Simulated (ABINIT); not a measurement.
## CsPbCl₃: effective mass calculation (part 1 of 3)

The run: effective mass calculation of CsPbCl₃ (Pm-3m, 5 atoms in the cell). Method and program: Kohn-Sham DFT of a periodic cell, PBEsol, PseudoDojo NC SR PBEsol v0.4.1 standard, no spin polarisation (ABINIT 10.8.3).

The structure derives from an entry of the Crystallography Open Database.

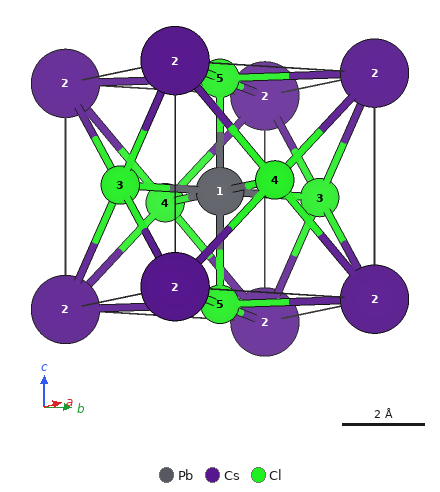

**Figure 1.** The structure (ball-and-stick view of the cell of the calculation, seen at an oblique angle; atoms are numbered from 1 in the order of the input). An atom can appear more than once, as a periodic image.

Input:
```
ndtset 3

pp_dirpath "./"
pseudos "Pb.upf, Cs.upf, Cl.upf"

acell 10.5919149285 10.5919149285 10.5919149285
rprim
     1.0000000000     0.0000000000     0.0000000000
     0.0000000000     1.0000000000     0.0000000000
     0.0000000000     0.0000000000     1.0000000000
ntypat 3
znucl 82 55 17
natom 5
typat 1 2 3 3 3
xred
            1/2            1/2            1/2
            0.0            0.0            0.0
            1/2            0.0            1/2
            0.0            1/2            1/2
            1/2            1/2            0.0

ecut 680.284656 eV

ixc -116133

occopt 1

nstep 80
diemac 6.0

iomode 3
prteig 0
prtebands 0

kptopt1 1
ngkpt1 4 4 4
nshiftk1 1
shiftk1 0.0 0.0 0.0
nband1 22
tolvrs1 1.0e-14
prtden1 1
prtwf1 0

kptopt2 0
nkpt2 1
kpt2
  1/2 1/2 1/2
istwfk2 1*1
nband2 30
getden2 1
kptopt3 0
nkpt3 1
kpt3
  1/2 1/2 1/2
istwfk3 1*1
nband3 30
getden3 1

iscf2 -2
nbdbuf2 2
tolwfr2 1.0e-20
nstep2 200

iscf3 -3
getwfk3 2
rfelfd3 2
rfdir3 1 1 1
nqpt3 1
qpt3 0.0 0.0 0.0
tolwfr3 1.0e-20
nbdbuf3 2
nstep3 200
efmas3 1
efmas_bands3 22 25
efmas_calc_dirs3 1
efmas_n_dirs3 5
efmas_dirs3
  1 0 0
  0 1 0
  0 0 1
  1 1 0
  1 1 1
efmas_ntheta3 60
prtwf3 0
prtden3 0
prtpot3 0
```

Machine: 1 thread of Arm Neoverse V2, 112 GiB of memory available, shared host.

Command:
```bash
abinit run.abi > log 2>&1
```

The program's output:
```
.Version 10.8.3 of ABINIT
 DATASET    1 : space group Pm -3 m (#221); Bravais cP (primitive cubic)
================================================================================
 Values of the parameters that define the memory need for DATASET  1.
     intxc =       0    ionmov =       0      iscf =       7    lmnmax =       8
     lnmax =       8     mgfft =      48  mpssoang =       4    mqgrid =    3001
     natom =       5  nloc_mem =       1    nspden =       1   nspinor =       1
    nsppol =       1      nsym =      48    n1xccc =    2501    ntypat =       3
    occopt =       1   xclevel =       2
       mpw =        7128          nfft =      110592          nkpt =          10
================================================================================
================================================================================

 DATASET    2 : space group Pm -3 m (#221); Bravais cP (primitive cubic)
================================================================================
 Values of the parameters that define the memory need for DATASET  2.
     intxc =       0    ionmov =       0      iscf =      -2    lmnmax =       8
     lnmax =       8     mgfft =      48  mpssoang =       4    mqgrid =    3001
     natom =       5  nloc_mem =       1    nspden =       1   nspinor =       1
    nsppol =       1      nsym =      48    n1xccc =    2501    ntypat =       3
    occopt =       1   xclevel =       2
       mpw =        7088          nfft =      110592          nkpt =           1
================================================================================
================================================================================

 DATASET    3 : space group Pm -3 m (#221); Bravais cP (primitive cubic)
================================================================================
 Values of the parameters that define the memory need for DATASET  3 (RF).
     intxc =       0      iscf =      -3    lmnmax =      32     lnmax =       8
     mgfft =      48  mpssoang =       4    mqgrid =    3001     natom =       5
  nloc_mem =       1    nspden =       1   nspinor =       1    nsppol =       1
      nsym =      48    n1xccc =    2501    ntypat =       3    occopt =       1
   xclevel =       2
      nfft =      110592          nkpt =           1
================================================================================
================================================================================

--------------------------------------------------------------------------------
------------- Echo of variables that govern the present computation ------------
--------------------------------------------------------------------------------
 -outvars: echo values of preprocessed input variables --------
            acell      1.0591914928E+01  1.0591914928E+01  1.0591914928E+01 Bohr
              amu      2.07200000E+02  1.32905430E+02  3.54527000E+01
           diemac      6.00000000E+00
             ecut      2.50000000E+01 Hartree
           getden1          0
           getden2          1
           getden3          1
           getwfk1          0
           getwfk2          0
           getwfk3          2
             iscf1          7
             iscf2         -2
             iscf3         -3
              ixc     -116133
           jdtset        1    2    3
           kptopt1          1
           kptopt2          0
           kptopt3          0
         kptrlatt        4    0    0      0    4    0      0    0    4
          kptrlen1     4.23676597E+01
          kptrlen2     3.00000000E+01
          kptrlen3     3.00000000E+01
            natom           5
            nband1         22
            nband2         30
            nband3         30
           nbdbuf1          0
           nbdbuf2          2
           nbdbuf3          2
           ndtset           3
            ngfft          48      48      48
             nkpt1         10
             nkpt2          1
             nkpt3          1
             nqpt1          0
             nqpt2          0
             nqpt3          1
            nstep1         80
            nstep2        200
            nstep3        200
             nsym          48
           ntypat           3
        optdriver1          0
        optdriver2          0
        optdriver3          1
           prtden1          1
           prtden2          1
           prtden3          0
        prtebands           0
           prteig           0
            prtwf1          0
            prtwf2          1
            prtwf3          0
           rfelfd1          0
           rfelfd2          0
           rfelfd3          2
           shiftk1     0.00000000E+00  0.00000000E+00  0.00000000E+00
           shiftk2     5.00000000E-01  5.00000000E-01  5.00000000E-01
           shiftk3     5.00000000E-01  5.00000000E-01  5.00000000E-01
          spgroup         221
           tolvrs1     1.00000000E-14
           tolvrs2     0.00000000E+00
           tolvrs3     0.00000000E+00
           tolwfr1     0.00000000E+00
           tolwfr2     1.00000000E-20
           tolwfr3     1.00000000E-20
            typat      1  2  3  3  3
           useylm1          0
           useylm2          0
           useylm3          1
           xangst      2.8024999981E+00  2.8024999981E+00  2.8024999981E+00
                       0.0000000000E+00  0.0000000000E+00  0.0000000000E+00
                       2.8024999981E+00  0.0000000000E+00  2.8024999981E+00
                       0.0000000000E+00  2.8024999981E+00  2.8024999981E+00
                       2.8024999981E+00  2.8024999981E+00  0.0000000000E+00
            xcart      5.2959574643E+00  5.2959574643E+00  5.2959574643E+00
                       0.0000000000E+00  0.0000000000E+00  0.0000000000E+00
                       5.2959574643E+00  0.0000000000E+00  5.2959574643E+00
                       0.0000000000E+00  5.2959574643E+00  5.2959574643E+00
                       5.2959574643E+00  5.2959574643E+00  0.0000000000E+00
             xred      5.0000000000E-01  5.0000000000E-01  5.0000000000E-01
                       0.0000000000E+00  0.0000000000E+00  0.0000000000E+00
                       5.0000000000E-01  0.0000000000E+00  5.0000000000E-01
                       0.0000000000E+00  5.0000000000E-01  5.0000000000E-01
                       5.0000000000E-01  5.0000000000E-01  0.0000000000E+00
            znucl       82.00000   55.00000   17.00000

================================================================================

 chkinp: Checking input parameters for consistency, jdtset=   1.

 chkinp: Checking input parameters for consistency, jdtset=   2.

 chkinp: Checking input parameters for consistency, jdtset=   3.

================================================================================
== DATASET  1 ==================================================================

--- !DatasetInfo
iteration_state: {dtset: 1, }
dimensions: {natom: 5, nkpt: 10, mband: 22, nsppol: 1, nspinor: 1, nspden: 1, mpw: 7128, }
cutoff_energies: {ecut:  25.0, pawecutdg:  -1.0, }
electrons: {nelect:   4.40000000E+01, charge:   0.00000000E+00, occopt:   1.00000000E+00, tsmear:   1.00000000E-02, }
meta: {optdriver: 0, ionmov: 0, optcell: 0, iscf: 7, paral_kgb: 0, }
...

 Real(R)+Recip(G) space primitive vectors, cartesian coordinates (Bohr,Bohr^-1):
 R(1)= 10.5919149  0.0000000  0.0000000  G(1)=  0.0944116  0.0000000  0.0000000
 R(2)=  0.0000000 10.5919149  0.0000000  G(2)=  0.0000000  0.0944116  0.0000000
 R(3)=  0.0000000  0.0000000 10.5919149  G(3)=  0.0000000  0.0000000  0.0944116
 Unit cell volume ucvol=  1.1882928E+03 bohr^3
 Angles (23,13,12)=  9.00000000E+01  9.00000000E+01  9.00000000E+01 degrees

 getcut: wavevector=  0.0000  0.0000  0.0000  ngfft=  48  48  48
         ecut(hartree)=     25.000   => boxcut(ratio)=   2.01341

--- Pseudopotential description ------------------------------------------------
- pspini: atom type   1  psp file is ./Pb.upf
  82.00000  14.00000  180301                  znucl, zion, pspdat
12 -116133 2 -1 1678                          pspcod,pspxc,lmax,lloc,mmax
     nproj     2     2     2     0

- pspini: atom type   2  psp file is ./Cs.upf
  55.00000   9.00000  180301                  znucl, zion, pspdat
12 -116133 3 -1 2384                          pspcod,pspxc,lmax,lloc,mmax
     nproj     2     2     2     2

- pspini: atom type   3  psp file is ./Cl.upf
  17.00000   7.00000  180301                  znucl, zion, pspdat
12 -116133 2 -1 1028                          pspcod,pspxc,lmax,lloc,mmax
     nproj     2     2     2     0

   4.10594719E+03                                ecore*ucvol(ha*bohr**3)
--------------------------------------------------------------------------------

================================================================================

--- !BeginCycle
iteration_state: {dtset: 1, }
solver: {iscf: 7, nstep: 80, nline: 4, wfoptalg: 0, }
tolerances: {tolvrs: 1.00E-14, }
...

     iter   Etot(hartree)      deltaE(h)  residm     vres2
 ETOT  1  -141.84397464039    -1.418E+02 2.530E-01 2.142E+02
 ETOT  2  -142.97540257627    -1.131E+00 1.085E-02 8.637E+01
 ETOT  3  -142.98703568020    -1.163E-02 2.903E-03 1.915E+01
 ETOT  4  -142.98809953835    -1.064E-03 2.236E-04 1.815E+00
 ETOT  5  -142.98827543912    -1.759E-04 1.303E-05 1.980E-01
 ETOT  6  -142.98828884356    -1.340E-05 2.331E-06 5.174E-03
 ETOT  7  -142.98829022198    -1.378E-06 1.351E-07 3.198E-03
 ETOT  8  -142.98829062185    -3.999E-07 3.565E-08 8.181E-05
 ETOT  9  -142.98829063053    -8.680E-09 2.326E-09 2.993E-05
 ETOT 10  -142.98829063663    -6.101E-09 5.117E-10 6.239E-07
 ETOT 11  -142.98829063687    -2.397E-10 4.988E-11 4.248E-08
 ETOT 12  -142.98829063690    -2.763E-11 1.111E-11 5.266E-10
 ETOT 13  -142.98829063690    -3.439E-12 1.037E-12 1.293E-09
 ETOT 14  -142.98829063691    -1.154E-11 1.929E-13 3.669E-11
 ETOT 15  -142.98829063690     9.635E-12 2.372E-14 1.179E-12
 ETOT 16  -142.98829063692    -1.538E-11 3.891E-15 1.029E-12
 ETOT 17  -142.98829063690     1.691E-11 4.635E-16 1.972E-14
 ETOT 18  -142.98829063690    -2.245E-12 8.315E-17 9.193E-15

 At SCF step   18       vres2   =  9.19E-15 < tolvrs=  1.00E-14 =>converged.

 Cartesian components of stress tensor (hartree/bohr^3)
  sigma(1 1)= -6.42374460E-06  sigma(3 2)=  0.00000000E+00
  sigma(2 2)= -6.42374460E-06  sigma(3 1)=  0.00000000E+00
  sigma(3 3)= -6.42374460E-06  sigma(2 1)=  0.00000000E+00
```
